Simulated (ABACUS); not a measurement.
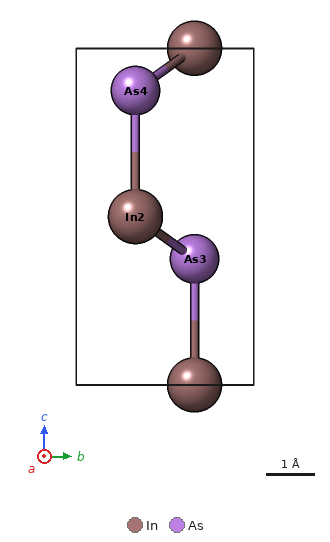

Fig. 1: The structure (ball-and-stick view of the cell of the calculation, along the a axis; atoms are numbered from 1 in the order of the input).

**Single-point calculation at one volume of an equation of state of InAs (part 1 of 2)**

InAs (P6₃mc, 4 atoms in the cell), computed with Kohn-Sham DFT of a periodic cell, LDA, PseudoDojo NC SR 0.4.1 LDA standard, no spin polarisation (ABACUS 3.10.1).

The structure derives from a Materials Project entry. It belongs to a series of runs on one base structure; here: volume scaled by 1.02.

### Input
```
INPUT_PARAMETERS
suffix              InAs
calculation         scf
basis_type          pw
pseudo_dir          ./
symmetry            1
dft_functional      pz
ecutwfc             81
pseudo_rcut         10
nspin               1
nbands              34
ks_solver           dav
smearing_method     fd
smearing_sigma      0.00367493
scf_thr             1e-08
scf_nmax            100
mixing_type         broyden
mixing_beta         0.7
cal_force           1
cal_stress          1
kpar                4
```

### File STRU
```
ATOMIC_SPECIES
In 114.8180 In.upf
As 74.9216 As.upf

LATTICE_CONSTANT
1.8897261246

LATTICE_VECTORS
4.3399528485 0.0000000000 0.0000000000
-2.1699764243 3.7585094180 0.0000000000
0.0000000000 0.0000000000 7.1357325480

ATOMIC_POSITIONS
Direct

In
0.0
2
0.3333333333 0.6666666667 0.0005881400 1 1 1
0.6666666667 0.3333333333 0.5005881400 1 1 1

As
0.0
2
0.3333333333 0.6666666667 0.3749118600 1 1 1
0.6666666667 0.3333333333 0.8749118600 1 1 1
```

### File KPT
```
K_POINTS
0
Gamma
6 6 3 0 0 0
```

Run on 4 threads of AMD EPYC (Zen 4), 16 GiB of memory available, shared host.

Run as:
```bash
OMP_NUM_THREADS=1 mpirun -np 4 abacus > log
```

### The program's output
```
ABACUS v3.10.1

               Atomic-orbital Based Ab-initio Computation at UStc

 ------------------------------------------------------------------------------------

 READING GENERAL INFORMATION
                           global_out_dir = OUT.InAs/
                           global_in_card = INPUT
                               pseudo_dir = ./
                              orbital_dir =
                                    DSIZE = 4
                                    GSIZE = 1

 READING UNITCELL INFORMATION
                                    ntype = 2
                  lattice constant (Bohr) = 1.88973
              lattice constant (Angstrom) = 1

 READING ATOM TYPE 1
                               atom label = In
                      L=0, number of zeta = 1
                      L=1, number of zeta = 1
                      L=2, number of zeta = 1
             number of atom for this type = 2

 READING ATOM TYPE 2
                               atom label = As
                      L=0, number of zeta = 1
                      L=1, number of zeta = 1
                      L=2, number of zeta = 1
             number of atom for this type = 2

                        TOTAL ATOM NUMBER = 4
DIRECT COORDINATES
    atom                   x                   y                   z     mag                  vx                  vy                  vz
taud_In1            0.3333333333        0.6666666667        0.0005881400  0.0000        0.0000000000        0.0000000000        0.0000000000
taud_In2            0.6666666667        0.3333333333        0.5005881400  0.0000        0.0000000000        0.0000000000        0.0000000000
taud_As1            0.3333333333        0.6666666667        0.3749118600  0.0000        0.0000000000        0.0000000000        0.0000000000
taud_As2            0.6666666667        0.3333333333        0.8749118600  0.0000        0.0000000000        0.0000000000        0.0000000000

                          Volume (Bohr^3) = 785.481
                             Volume (A^3) = 116.396

 Lattice vectors: (Cartesian coordinate: in unit of a_0)
             +4.33995                  +0                  +0
             -2.16998            +3.75851                  +0
                   +0                  +0            +7.13573
 Reciprocal vectors: (Cartesian coordinate: in unit of 2 pi/a_0)
            +0.230417           +0.133031                  -0
                   -0           +0.266063                  -0
                   +0                  -0            +0.14014
 The esolver type has been set to : ksdft_pw

                PAO radial cut off (Bohr) = 10

 Read in pseudopotential file is In.upf
                     pseudopotential type = NC
          exchange-correlation functional = SLAPWNOGXNOGC
                 nonlocal core correction = 1
                        valence electrons = 13
                                     lmax = 2
                           number of zeta = 3
                     number of projectors = 6
                           L of projector = 0
                           L of projector = 0
                           L of projector = 1
                           L of projector = 1
                           L of projector = 2
                           L of projector = 2
 XC functional updated to : pz
          exchange-correlation functional = PZ
                PAO radial cut off (Bohr) = 10

 Read in pseudopotential file is As.upf
                     pseudopotential type = NC
          exchange-correlation functional = SLAPWNOGXNOGC
                 nonlocal core correction = 1
                        valence electrons = 15
                                     lmax = 2
                           number of zeta = 3
                     number of projectors = 6
                           L of projector = 0
                           L of projector = 0
                           L of projector = 1
                           L of projector = 1
                           L of projector = 2
                           L of projector = 2
 XC functional updated to : pz
          exchange-correlation functional = PZ
     initial pseudo atomic orbital number = 36

 SETUP THE ELECTRONS NUMBER
            electron number of element In = 13
      total electron number of element In = 26
            electron number of element As = 15
      total electron number of element As = 30
            AUTOSET number of electrons:  = 56
                           occupied bands = 28
                                   NBANDS = 34
                                   NLOCAL = 36

%%%%%%%%%%%%%%%%%%%%%%%%%%%%%%%%%%%%%%%%%%%%%%%%%%%%%%%%%%%%%%%%%%%%%%%%%%%%%%%%%%%%%%%%%%%%%%%%%%%%%%%%%%
 Warning: the number of valence electrons in pseudopotential > 3 for In: [Kr] 4d10 5s2 5p1
 Warning: the number of valence electrons in pseudopotential > 5 for As: [Ar] 3d10 4s2 4p3
 Pseudopotentials with additional electrons can yield (more) accurate outcomes, but may be less efficient.
 If you're confident that your chosen pseudopotential is appropriate, you can safely ignore this warning.
%%%%%%%%%%%%%%%%%%%%%%%%%%%%%%%%%%%%%%%%%%%%%%%%%%%%%%%%%%%%%%%%%%%%%%%%%%%%%%%%%%%%%%%%%%%%%%%%%%%%%%%%%%

 SETUP THE PLANE WAVE BASIS
 energy cutoff for charge/potential (unit:Ry) = 324
            fft grid for charge/potential = [ 48, 48, 80 ]
                        fft grid division = [ 1, 1, 1 ]
        big fft grid for charge/potential = [ 48, 48, 80 ]
                                     nbxx = 184320
                                     nrxx = 184320

 SETUP PLANE WAVES FOR CHARGE/POTENTIAL
                    number of plane waves = 77447
                         number of sticks = 1507

 PARALLEL PW FOR CHARGE/POTENTIAL
     PROC   COLUMNS(POT)             PW
        1           1507          77447
 --------------- sum -------------------
        1           1507          77447
                            number of |g| = 3428
                                  max |g| = 29.2989
                                  min |g| = 0

----------- Double Check Mixing Parameters Begin ------------
mixing_type: broyden
mixing_beta: 0.7
mixing_gg0: 1
mixing_gg0_min: 0.1
mixing_ndim: 8
----------- Double Check Mixing Parameters End ------------

 LATTICE VECTORS: (CARTESIAN COORDINATE: IN UNIT OF A0)
             +4.33995                  +0                  +0
             -2.16998            +3.75851                  +0
                   +0                  +0            +7.13573
                       right hand lattice = 1
                                   NORM_A = 4.33995
                                   NORM_B = 4.33995
                                   NORM_C = 7.13573
                           ALPHA (DEGREE) = 90
                           BETA  (DEGREE) = 90
                           GAMMA (DEGREE) = 120

 The lattice vectors have been changed (STRU_SIMPLE.cif)

(for optimal symmetric configuration:)
                             BRAVAIS TYPE = 4
                     BRAVAIS LATTICE NAME = 04. Hexagonal cell
                                    ibrav = 4
                                    IBRAV = 4
                                  BRAVAIS = HEXAGONAL CELL
                       LATTICE CONSTANT A = 4.33995
                                C/A RATIO = 1.6442
Original cell was already a primitive cell.
                        ROTATION MATRICES = 24
              PURE POINT GROUP OPERATIONS = 6
                   SPACE GROUP OPERATIONS = 12
                                       C2 = 0
                                       C3 = 2
                                       C4 = 0
                                       C6 = 0
                                       S1 = 3
                                       S3 = 0
                                       S4 = 0
                                       S6 = 0
                              POINT GROUP = C_3v
                                       C2 = 1
                                       C3 = 2
                                       C4 = 0
                                       C6 = 2
                                       S1 = 6
                                       S3 = 0
                                       S4 = 0
                                       S6 = 0
               POINT GROUP IN SPACE GROUP = C_6v

 SETUP K-POINTS
                                    nspin = 1
                   Input type of k points = Monkhorst-Pack(Gamma)
                                   nkstot = 108
                       right hand lattice = 1
(for reciprocal lattice: )
                             BRAVAIS TYPE = 4
                     BRAVAIS LATTICE NAME = 04. Hexagonal cell
                                    ibrav = 4
                       right hand lattice = 1
(for k-lattice: )
                             BRAVAIS TYPE = 4
                     BRAVAIS LATTICE NAME = 04. Hexagonal cell
                                    ibrav = 4
                       right hand lattice = 1
                        ROTATION MATRICES = 24
                               nkstot_ibz = 14
K-POINTS REDUCTION ACCORDING TO SYMMETRY
     IBZ    DIRECT_X    DIRECT_Y    DIRECT_Z  WEIGHT  ibz2bz
       1  0.00000000  0.00000000  0.00000000  0.0093       0
       2 -0.16666667  0.16666667  0.00000000  0.0556       1
       3 -0.33333333  0.33333333  0.00000000  0.0556       2
       4  0.50000000  0.50000000  0.00000000  0.0278       3
       5 -0.16666667  0.33333333  0.00000000  0.0556       7
       6  0.50000000  0.33333333  0.00000000  0.1111       8
       7  0.33333333  0.33333333  0.00000000  0.0185      14
       8  0.00000000  0.00000000  0.33333333  0.0185      36
       9 -0.16666667  0.16666667  0.33333333  0.1111      37
      10 -0.33333333  0.33333333  0.33333333  0.1111      38
      11  0.50000000  0.50000000  0.33333333  0.0556      39
      12 -0.16666667  0.33333333  0.33333333  0.1111      43
      13  0.50000000  0.33333333  0.33333333  0.2222      44
      14  0.33333333  0.33333333  0.33333333  0.0370      50

                               nkstot now = 14
[... K-POINTS DIRECT COORDINATES: 14 rows ...]

           k-point number in this process = 4
       minimum distributed K point number = 3
[... stars of the k points ...]

[... K-POINTS CARTESIAN COORDINATES: 4 rows ...]

[... K-POINTS DIRECT COORDINATES: 4 rows ...]

 SETUP PLANE WAVES FOR WAVE FUNCTIONS
     energy cutoff for wavefunc (unit:Ry) = 81
              fft grid for wave functions = [ 48, 48, 80 ]
                    number of plane waves = 12371
                         number of sticks = 439

 PARALLEL PW FOR WAVE FUNCTIONS
     PROC   COLUMNS(POT)             PW
        1            439          12371
 --------------- sum -------------------
        1            439          12371

 SETUP NONLOCAL PSEUDOPOTENTIALS IN PLANE WAVE BASIS
 In non-local projectors:
 projector 1 L=0
 projector 2 L=0
 projector 3 L=1
 projector 4 L=1
 projector 5 L=2
 projector 6 L=2
 As non-local projectors:
 projector 1 L=0
 projector 2 L=0
 projector 3 L=1
 projector 4 L=1
 projector 5 L=2
 projector 6 L=2
      TOTAL NUMBER OF NONLOCAL PROJECTORS = 72

 Init Non-Local PseudoPotential table :
 Init Non-Local-Pseudopotential done.

                                     npwx = 9717

 Make real space PAO into reciprocal space.
       max mesh points in Pseudopotential = 1001
     dq(describe PAO in reciprocal space) = 0.01
                                    max q = 1084

 number of pseudo atomic orbitals for In is 3
WARNING: norm of atomic wavefunction # 2 of atomic type In is 0.999993, renormalized
WARNING: norm of atomic wavefunction # 3 of atomic type In is 0.998561, renormalized

 number of pseudo atomic orbitals for As is 3
WARNING: norm of atomic wavefunction # 3 of atomic type As is 0.999966, renormalized

 -------------------------------------------
 SELF-CONSISTENT
 -------------------------------------------
                                 init_chg = atomic

 PW ALGORITHM --------------- ION=   1  ELEC=   1--------------------------------

 Notice: Threshold on eigenvalues was too large.
 hsover_error=0.56 > DRHO=0.127738
 Origin diag ethr = 0.01
 New diag ethr = 0.000228103

 Density error is 0.12863498833
                          Error Threshold = 0.000228103287346
----------------------------------------------------------
     Energy           Rydberg                 eV
----------------------------------------------------------
 E_KohnSham     -688.8529220839      -9372.3248242907
 E_Harris       -686.9248306407      -9346.0917943987
 E_Fermi        0.4862579362         6.6158786297
----------------------------------------------------------

 PW ALGORITHM --------------- ION=   1  ELEC=   2--------------------------------

 Density error is 0.0111158859855
                          Error Threshold = 0.000229705336303
----------------------------------------------------------
     Energy           Rydberg                 eV
```
